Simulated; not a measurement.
**Run report: TiCrP (charge −0.25), single-point calculation (part 1 of 2)**

TiCrP (P-62m, 9 atoms in the cell, total charge −0.25), computed with DFT r2SCAN, scalar-relativistic, plane waves, PAW, spin-polarised.

The structure derives from an entry of the Crystallography Open Database. Figures and captions count atoms from 1; the log counts them from 0 in places.

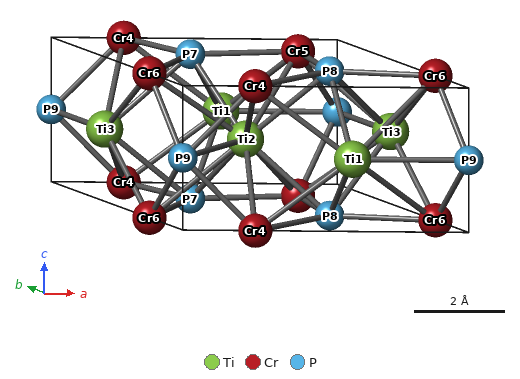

**Figure 1.** The structure as given in the input (ball-and-stick view of the cell of the calculation, seen at an oblique angle; atoms are numbered from 1 in the order of the input). An atom can appear more than once, as a periodic image.

## Input
```yaml
crystal:
  lattice:
    - [6.3998, 0.0, 0.0]
    - [-3.1999, 5.5423893791, 0.0]
    - [0.0, 0.0, 3.2896]
  atoms:
    - { symbol: Ti, position: [0.5937, 0.0, 0.5], spin: -0.22 }
    - { symbol: Ti, position: [0.4063, 0.4063, 0.5], spin: -0.22 }
    - { symbol: Ti, position: [0.0, 0.5937, 0.5], spin: -0.22 }
    - { symbol: Cr, position: [0.2536, 0.0, 0.0], spin: 0.55 }
    - { symbol: Cr, position: [0.7464, 0.7464, 0.0], spin: 0.55 }
    - { symbol: Cr, position: [0.0, 0.2536, 0.0], spin: 0.55 }
    - { symbol: P, position: [0.3333333333, 0.6666666667, 0.0] }
    - { symbol: P, position: [0.6666666667, 0.3333333333, 0.0] }
    - { symbol: P, position: [0.0, 0.0, 0.5], spin: -0.03 }
magnetization:
  spin_polarized: true
total_charge: -0.25
basis:
  ecutwfc: 500
  fft_grid_basis: typed
kpoints:
  mp_grid: { grid: [6, 6, 10] }
hamiltonian:
  xc: r2scan
  pseudopotentials: { kind: paw }
scf:
  occupations: { method: gaussian, width: 0.05 }
output:
  forces: true
  stress: true
  eigenvalues: true
  bader: true
  write_density: true
  volumetric_format: npy
  populations: true
```

Launched with:
```bash
dft run input.yaml --threads 2 --pin off --max-ram 4096MiB --backend cpu --events-out ev --progress --plain --runs-dir out
```

## Output
```
Engine: dft, aarch64-unknown-linux-gnu
Pseudopotentials: kind: paw
Pseudopotential: Ti, paw, valence charge 12, recommended cutoff 500 eV (meta_gga), Ti.paw
Pseudopotential: Cr, paw, valence charge 14, recommended cutoff 500 eV (meta_gga), Cr.paw
Pseudopotential: P, paw, valence charge 5, recommended cutoff 500 eV (meta_gga), P.paw
Functional definition: r2SCAN
  parameter k0 = 0.174
  parameter k1 = 0.065
  parameter a1 = 4.9479
  exchange = r2scan_x(k0 = k0, k1 = k1, a1 = a1)
  correlation = r2scan_c
Crystal: 9 atoms, lattice volume = 116.683 Å³
Basis set: ecut = 500 eV, 2921 PW (Γ), exchange–correlation on 192×192×96 points (64 copies of the dense FFT grid, shifted against one another)
Bands: 58, of which v1, the nominal top of the filled ones, is band 47 counted from 1 (46 counted from 0)
Symmetry: 12 space group operations
Space group: P-62m (ITA 189), of the structure as read, at distance tolerance 4.9e-5 Å
Magnetic group: BNS 189.221 (UNI 1451), of the structure as read, at distance tolerance 4.9e-5 Å
k-points: 42 of 360 (time reversal used)
Non-local potential: Ti, projectors of the file, l = 0: 3, l = 1: 2, l = 2: 3, l = 3: 1
Non-local potential: Cr, projectors of the file, l = 0: 3, l = 1: 2, l = 2: 3, l = 3: 1
Non-local potential: P, projectors of the file, l = 0: 2, l = 1: 2, l = 2: 2
PAW form: soft (Blöchl's): semilocal exchange-correlation on the pseudo side does not see the compensation charge
PAW frozen core: Ti, regenerated for the run's functional (the file was generated under x = pbe(κ = 0.804, μ = 0.2195149727645171), c = pbe(β = 0.06672455060314922))
PAW frozen core: Cr, regenerated for the run's functional (the file was generated under x = pbe(κ = 0.804, μ = 0.2195149727645171), c = pbe(β = 0.06672455060314922))
PAW frozen core: P, regenerated for the run's functional (the file was generated under x = pbe(κ = 0.804, μ = 0.2195149727645171), c = pbe(β = 0.06672455060314922))
PAW one-centre angular grid: Ti, 590 points (default); XC on 160 Gauss nodes
PAW one-centre angular grid: Cr, 590 points (default); XC on 160 Gauss nodes
PAW one-centre angular grid: P, 302 points (default); XC on 160 Gauss nodes
Initial density: superposition of atomic densities (chi_scale 0.1, normalization cell, long waves kept (reshape's long-wave potential 0.00 eV rms))
Starting moments: Σ|m| = 2.34 μB on 7 of 9 sites
Initial wavefunctions: pseudopotential atomic-orbital guess
Functional: x = r2scan, c = r2scan; τ floored in thin density (d = 2e-4 eV/Å³)
SCF iter   1: F=—  HF=-19943.234474 eV  |F-HF|=—  |Δ(HF+E_count)|=         —  Δρ=8.06e-2 (↑8.06e-2 ↓6.91e-2)  dr2=2.71e1  dr2_τ=1.45e-1  dr2_m=6.78e-2  M=0.635 μB ∫|m|=1.529 μB  β_m=0.89  ethr=3.10e-3  ⟨swp⟩=6.2  Hψ=18512  notcnv=0
Mixer restart at iter 1: flushing history
preconditioner: auto → Kerker (q_TF=auto, 2.628 Å⁻¹)  [metal: Δε(μ)=0.023 eV  Ē_g=6.628 eV  σ=0.050 eV  W_gap=0.25  n_scr=32 (ndim 8)  ℏωp=23.1 eV  f_vac=0.000  D(μ)=2.98/eV (n_scr^D=14)]
spin=Collinear: Kerker preconditioning applied to the charge; magnetization (m = ρ↑ − ρ↓) channel mixes plain (no charge-response kernel on spin).
SCF iter   2: F=—  HF=-19942.042030 eV  |F-HF|=—  |Δ(HF+E_count)|=    1.19e0  Δρ=3.00e-2 (↑2.79e-2 ↓3.00e-2)  dr2=3.88e0  dr2_τ=2.25e-2  dr2_m=5.72e-3  M=0.649 μB ∫|m|=1.686 μB  β_m=1.00  ethr=3.10e-3  ⟨swp⟩=3.5  Hψ=10936  notcnv=0  defer=438  κ⁻¹=1.0e0(r=1)
SCF iter   3: F=—  HF=-19942.263538 eV  |F-HF|=—  |Δ(HF+E_count)|=   2.22e-1  Δρ=1.44e-2 (↑1.44e-2 ↓1.42e-2)  dr2=5.50e-1  dr2_τ=1.12e-2  dr2_m=1.80e-4  M=0.645 μB ∫|m|=1.758 μB  β_m=1.00  ethr=3.10e-3  ⟨swp⟩=2.4  Hψ=7399  notcnv=0  defer=468  κ⁻¹=1.3e-2(r=2)
SCF iter   4: F=—  HF=-19942.924201 eV  |F-HF|=—  |Δ(HF+E_count)|=   6.61e-1  Δρ=7.60e-3 (↑7.51e-3 ↓7.60e-3)  dr2=1.63e-1  dr2_τ=3.26e-3  dr2_m=9.10e-5  M=0.624 μB ∫|m|=1.773 μB  β_m=1.00  ethr=5.90e-4  ⟨swp⟩=2.9  Hψ=7455  notcnv=0  defer=467  κ⁻¹=2.9e-3(r=3)
SCF iter   5: F=—  HF=-19943.160388 eV  |F-HF|=—  |Δ(HF+E_count)|=         —  Δρ=3.35e-3 (↑3.32e-3 ↓3.35e-3)  dr2=6.07e-2  dr2_τ=5.89e-4  dr2_m=1.27e-4  M=0.581 μB ∫|m|=1.814 μB  β_m=1.00  ethr=1.75e-4  ⟨swp⟩=2.6  Hψ=7180  notcnv=0  defer=467
Mixer restart at iter 5: flushing history
SCF iter   6: F=—  HF=-19943.163900 eV  |F-HF|=—  |Δ(HF+E_count)|=   3.51e-3  Δρ=2.64e-3 (↑2.64e-3 ↓2.55e-3)  dr2=4.14e-2  dr2_τ=4.16e-4  dr2_m=4.45e-5  M=0.578 μB ∫|m|=1.835 μB  β_m=1.00  ethr=6.51e-5  ⟨swp⟩=1.8  Hψ=5149  notcnv=0  defer=467  κ⁻¹=1.0e0(r=1)
SCF iter   7: F=—  HF=-19943.162651 eV  |F-HF|=—  |Δ(HF+E_count)|=   1.25e-3  Δρ=7.26e-4 (↑7.04e-4 ↓7.26e-4)  dr2=4.79e-3  dr2_τ=5.09e-5  dr2_m=1.57e-5  M=0.575 μB ∫|m|=1.905 μB  β_m=1.00  ethr=4.44e-5  ⟨swp⟩=2.0  Hψ=7212  notcnv=0  defer=467  κ⁻¹=1.7e-2(r=2)
SCF iter   8: F=—  HF=-19943.162557 eV  |F-HF|=—  |Δ(HF+E_count)|=   9.45e-5  Δρ=6.40e-4 (↑5.13e-4 ↓6.40e-4)  dr2=1.55e-3  dr2_τ=2.95e-5  dr2_m=1.13e-5  M=0.580 μB ∫|m|=1.924 μB  β_m=1.00  ethr=5.14e-6  ⟨swp⟩=2.0  Hψ=5854  notcnv=0  defer=458  κ⁻¹=3.5e-3(r=3)
SCF iter   9: F=—  HF=-19943.164298 eV  |F-HF|=—  |Δ(HF+E_count)|=   1.74e-3  Δρ=4.05e-4 (↑2.55e-4 ↓4.05e-4)  dr2=4.82e-4  dr2_τ=3.77e-6  dr2_m=9.84e-6  M=0.584 μB ∫|m|=1.945 μB  β_m=1.00  ethr=1.67e-6  ⟨swp⟩=2.0  Hψ=6448  notcnv=0  defer=459  κ⁻¹=5.9e-4(r=4)
SCF iter  10: F=—  HF=-19943.164904 eV  |F-HF|=—  |Δ(HF+E_count)|=   6.06e-4  Δρ=1.64e-4 (↑1.28e-4 ↓1.64e-4)  dr2=7.64e-5  dr2_τ=9.01e-7  dr2_m=5.38e-6  M=0.587 μB ∫|m|=1.962 μB  β_m=1.00  ethr=5.17e-7  ⟨swp⟩=2.1  Hψ=6472  notcnv=0  defer=456  κ⁻¹=1.4e-4(r=5)
SCF iter  11: F=—  HF=-19943.164894 eV  |F-HF|=—  |Δ(HF+E_count)|=   1.00e-5  Δρ=1.17e-4 (↑1.17e-4 ↓8.36e-5)  dr2=2.02e-5  dr2_τ=5.88e-7  dr2_m=2.80e-6  M=0.590 μB ∫|m|=1.976 μB  β_m=1.00  ethr=8.19e-8  ⟨swp⟩=2.1  Hψ=6858  notcnv=0  defer=454  κ⁻¹=7.4e-5(r=6)
SCF iter  12: F=—  HF=-19943.164925 eV  |F-HF|=—  |Δ(HF+E_count)|=   3.10e-5  Δρ=7.19e-5 (↑7.19e-5 ↓2.96e-5)  dr2=1.15e-5  dr2_τ=1.34e-7  dr2_m=6.67e-7  M=0.592 μB ∫|m|=1.993 μB  β_m=1.00  ethr=2.16e-8  ⟨swp⟩=2.4  Hψ=8673  notcnv=0  defer=454  κ⁻¹=2.8e-5(r=7)
SCF iter  13: F=—  HF=-19943.164937 eV  |F-HF|=—  |Δ(HF+E_count)|=   1.22e-5  Δρ=4.49e-5 (↑4.49e-5 ↓1.55e-5)  dr2=3.24e-6  dr2_τ=5.87e-8  dr2_m=5.47e-7  M=0.592 μB ∫|m|=1.994 μB  β_m=1.00  ethr=1.24e-8  ⟨swp⟩=2.0  Hψ=6115  notcnv=0  defer=453  κ⁻¹=1.7e-6(r=8)
SCF iter  14: F=—  HF=-19943.164943 eV  |F-HF|=—  |Δ(HF+E_count)|=   5.35e-6  Δρ=1.86e-5 (↑1.86e-5 ↓8.31e-6)  dr2=3.81e-7  dr2_τ=1.04e-8  dr2_m=1.66e-7  M=0.592 μB ∫|m|=2.002 μB  β_m=1.00  ethr=3.47e-9  ⟨swp⟩=2.5  Hψ=9053  notcnv=0  defer=453  κ⁻¹=3.1e-7(r=8)
SCF iter  15: F=—  HF=-19943.164944 eV  |F-HF|=—  |Δ(HF+E_count)|=   7.42e-7  Δρ=1.34e-5 (↑7.53e-6 ↓1.34e-5)  dr2=1.32e-7  dr2_τ=6.20e-9  dr2_m=1.03e-7  M=0.593 μB ∫|m|=2.005 μB  β_m=1.00  ethr=4.08e-10  ⟨swp⟩=2.5  Hψ=9185  notcnv=0  defer=451  κ⁻¹=2.6e-6(r=8)
SCF iter  16: F=—  HF=-19943.164944 eV  |F-HF|=—  |Δ(HF+E_count)|=   3.87e-7  Δρ=5.92e-6 (↑5.92e-6 ↓5.92e-6)  dr2=1.38e-8  dr2_τ=1.38e-9  dr2_m=3.38e-8  M=0.593 μB ∫|m|=2.007 μB  β_m=1.00  ethr=1.41e-10  ⟨swp⟩=3.0  Hψ=9353  notcnv=0  defer=451  κ⁻¹=1.2e-5(r=8)
SCF iter  17: F=—  HF=-19943.164944 eV  |F-HF|=—  |Δ(HF+E_count)|=   1.21e-7  Δρ=2.73e-6 (↑1.72e-6 ↓2.73e-6)  dr2=7.30e-9  dr2_τ=1.56e-9  dr2_m=2.20e-9  M=0.593 μB ∫|m|=2.010 μB  β_m=1.00  ethr=1.48e-11  ⟨swp⟩=3.5  Hψ=10582  notcnv=0  defer=451  κ⁻¹=3.2e-6(r=8)
SCF iter  18: F=—  HF=-19943.164944 eV  |F-HF|=—  |Δ(HF+E_count)|=   7.00e-8  Δρ=2.09e-6 (↑8.35e-7 ↓2.09e-6)  dr2=8.57e-9  dr2_τ=4.04e-10  dr2_m=9.66e-10  M=0.593 μB ∫|m|=2.010 μB  β_m=1.00  ethr=7.83e-12  ⟨swp⟩=3.0  Hψ=9295  notcnv=0  defer=448  κ⁻¹=5.7e-6(r=8)
SCF iter  19: F=-19943.164944 eV  HF=-19943.164944 eV  |F-HF|=3.78e-10  |Δ(HF+E_count)|=   1.79e-8  Δρ=8.69e-7 (↑6.75e-7 ↓8.69e-7)  dr2=3.48e-9  dr2_τ=8.52e-11  dr2_m=9.91e-11  M=0.593 μB ∫|m|=2.011 μB  ethr=7.83e-12  ⟨swp⟩=8.5  Hψ=20465  notcnv=0
SCF 1 converged in 19 iterations: F = -19943.164944 eV  dr2 = 3.48e-9
  greatest PAW one-centre occupation: 1.001 electrons in one spin orbital (limit 2), on the Ti atom at site 1 (counted from 0), in its partial waves of l = 1
```

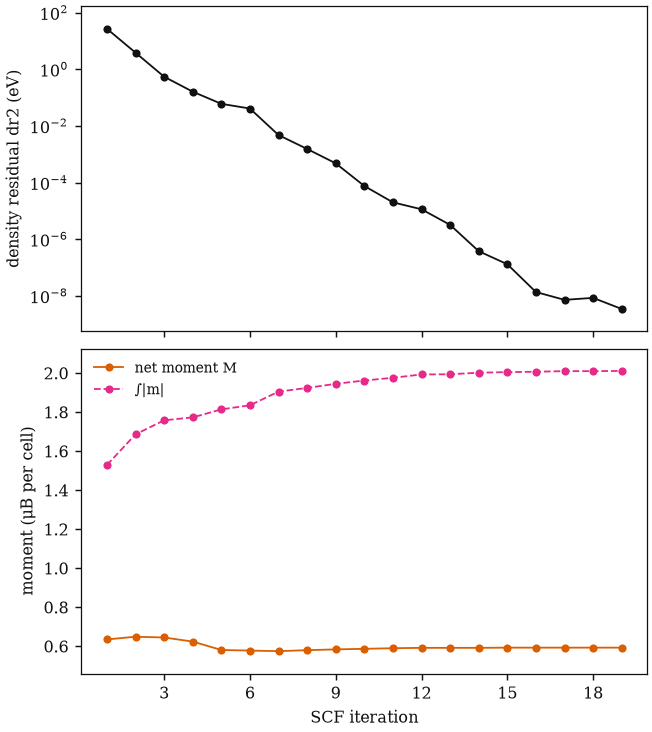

**Figure 2.** Convergence of the self-consistent field: density residual dr2 and magnetic moment against the SCF iteration. The residual falls almost steadily, with no more than small rises. The net moment stays at 0.6 μB per cell.

```
this state was not tested for a lower state beside it, because the mixer in use, unlike msr1, does not test its closes by its own steps (another_mixer; see scf.mixing.algorithm and scf.lower_state_search)
SCF converged after 19 iterations
Magnetization: 0.5932 μB (46.9216 up, 46.3284 down)
Absolute magnetization: 2.0106 μB (∫|ρ↑−ρ↓|, with the PAW one-centre terms)
Spin contamination: 0.1532 ħ² per cell (⟨S²⟩ above its minimum at these occupations)
Per-site moments (μB) at R_I (Å): [(-0.16738493188502757, 1.0498980493425958), (-0.16738493188502754, 1.049898049342596), (-0.16738493188502743, 1.0498980493425958), (0.3870159748907937, 0.9531750637344366), (0.3870159748907942, 0.9531750637344368), (0.38701597489079415, 0.9531750637344366), (0.0031248615873474385, 1.0019392698281953), (0.00312486158734721, 1.0019392698281957), (-0.024473612782466517, 0.9531750637344366)]
Free energy (F): -19943.164944 eV
Harris-Foulkes:  -19943.164944 eV  (|F-HF|=3.78e-10)
Internal energy: -19943.160535 eV  (E = F + TS)
E sigma→0 (E₀):  -19943.162740 eV
Entropy (-TS):   -0.004409 eV (-0.490 meV/atom)
Fermi energy:    16.136847 eV
```

Cost: the run behind this (9 atoms in its input) took 6.3 min (wall time) on 2 threads of Arm Neoverse N1, with a peak memory of 0.97 GiB. The host was shared, and the program was a development build.
